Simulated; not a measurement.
# AgBr: what strain does to the gap

AgBr (space group Fm3̄m, No. 225), with a = 5.568 Å. The plane perpendicular to [001] was stretched or squeezed and the cell left free along [001], as in a thin film on a substrate; bands by Quantum ESPRESSO with LDA. The gap is that between the band edges, searched over the whole zone.

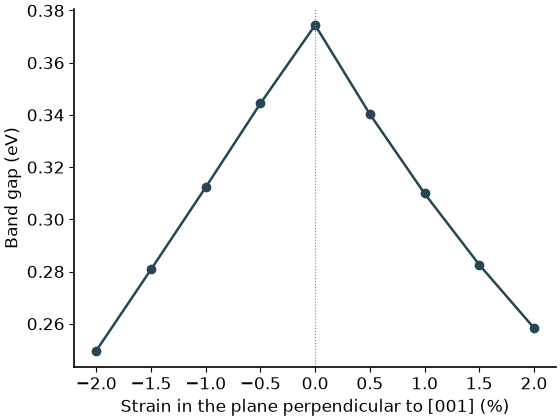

The gap is widest in the unstrained crystal, 0.37 eV, and narrows whichever way it is strained, by about 60 meV per percent of compression and 68 meV per percent of stretching at first. Such a kink is the mark of degenerate band edges: strain makes directions of the cubic crystal unequal, the levels or valleys part, and the one that moves into the gap sets it. Gaps from LDA tend to fall short of measured ones. The runs have no spin–orbit coupling.

Values given without a source come from calculations.

Wall times in the study that this comes from, which may hold more runs than are used here (Quantum ESPRESSO's pw.x, LDA, AgBr, 2 atoms, cutoff 40 Ry), all on 4 MPI ranks of Intel Xeon Platinum 8559C (Emerald Rapids), shared host:

| run | k-mesh | dense mesh | runs | wall time |
| --- | --- | --- | --- | --- |
| SCF | 6×6×6 | – | 1 | 2.9 s |
| cell relaxation | 8×8×8 | – | 1 | 15 s |
| SCF | 8×8×8 | – | 20 | 3.8 to 5.4 s each |
| states at fixed density | 12×12×12 | 12×12×12 | 9 | 6.3 to 6.4 s each |
| bands at fixed density | – | – | 18 | 3.7 to 7.3 s each |

Each time is that of one step. Some steps read the files of earlier runs, which need not all be listed here.

[This study's Quantum ESPRESSO runs used version 7.5.]
